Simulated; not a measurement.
## ZrPbO3, mode at q = (0, -0.5, -0.5) of 176.8i cm⁻¹, pattern of space group no. 127: energy from the parent against largest atomic shift, fitted and tested on a withheld row

System: ZrPbO3, mode at q = (0, -0.5, -0.5) of 176.8i cm⁻¹, pattern of space group no. 127, 2 Zr, 2 Pb and 6 O in the cell. Cell as run: a = 4.141, b = 5.857, c = 5.857 Å, angles 90.0, 90.0, 90.0°, 10 atoms. From the study “What ZrPbO3 (Pm-3m) distorts into”.

Method: DFT PBEsol, scalar-relativistic, plane waves, PAW; PAW set soft_1. Settings shared by all rows: cutoff 420 eV. Each path keeps the symmetry of its pattern, so a lower phase may lie along a pattern not tried. The q mesh stands for a supercell only 8.3 Å across, so branches between the solved wavevectors are rough. Spin-orbit coupling is left out, which can matter for the heavy elements here.

Computed values, one withheld:

```tsv
largest atomic shift (Å)	energy from the parent (meV/atom)
0	0.00
0.04	-0.58
0.08	-2.30
0.14	-6.67
0.22	-14.64
0.32	-24.44
0.45	-27.51
0.6	?
```

Q: Choose a law, fit it, and give the withheld energy from the parent (largest atomic shift = 0.6 Å).

**Law.** Measured from the parent, where it is zero, the energy is expanded in even powers of the amplitude, as for a mode whose two signs are alike. In symbols, E = c2 u² + c4 u⁴ + c6 u⁶, with energy from the parent in meV/atom.

**Fit.** Least squares on 6 rows gives c2 = -365.523, c4 = 1346.61 and c6 = -1049.11.

```tsv
largest atomic shift (Å)	computed	fit	computed − fit
0.04	-0.58	-0.581	0.001
0.08	-2.30	-2.284	-0.016
0.14	-6.67	-6.655	-0.015
0.22	-14.64	-14.656	0.016
0.32	-24.44	-24.436	-0.004
0.45	-27.51	-27.511	0.001
```

The quadratic term is negative, so the parent is unstable along this mode; the fit's minimum lies at u = 0.411 Å, 28.4 meV/atom down.

**Prediction.** At largest atomic shift = 0.6 Å the law predicts -6.015 meV/atom. The computed value is 0.08 meV/atom, 6.095 above the prediction. The row lies beyond the fitted rows, so this is an extrapolation. The miss is 550 times the rms residual of the fit, 0.011.

So the prediction fails: the law follows the fitted rows but not this one.

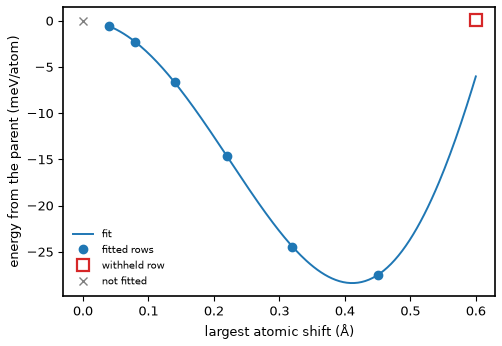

The rows, the fitted law and the withheld row.

Measured cost of this study's runs, whether or not they are used above (PBEsol, ZrPbO3, cutoff 420 eV), all on 4 threads of Intel Xeon Platinum 8259CL at 2.50GHz (Skylake/Cascade Lake), shared host:

| run | atoms | k-mesh | q-mesh | runs | wall time |
| --- | --- | --- | --- | --- | --- |
| SCF | 5 | 4×4×4 | – | 1 | 4.8 s |
| cell relaxation | 5 | 6×6×6 | – | 1 | 6.8 s |
| cell relaxation | 5 | 8×8×8 | – | 1 | 3.2 s |
| DFPT phonons and Raman tensors | 5 | 8×8×8 | – | 1 | 2.4 min |
| cell relaxation | 5 | 12×12×12 | – | 1 | 6.8 s |
| DFPT phonons and Raman tensors | 5 | 12×12×12 | – | 1 | 4.7 min |
| DFPT phonons | 5 | 12×12×12 | 2×2×2 | 3 | 5.5 to 6.9 min each |
| SCF | 5 | 12×12×12 | – | 2 | 2.4 to 2.5 s each |
| SCF | 10 | 8×8×8 | – | 24 | 3.4 to 19 s each |
| cell relaxation | 10 | 8×8×8 | – | 5 | 24 s to 5.2 min each |
| cell relaxation | 10 | 6×6×6 | – | 1 | 9.5 s |
| SCF | 10 | 8×6×6 | – | 8 | 5.5 to 6.2 s each |

[Logs are printed without paths, hosts, clocks, repeated set-up lines and the standing remarks that a program may print on its own settings, such as how far it seeks lower states.]

[Hosts, paths, dates, database ids (printed as entryN), source tags and the programs' standing remarks are cut or masked in the printed files.]
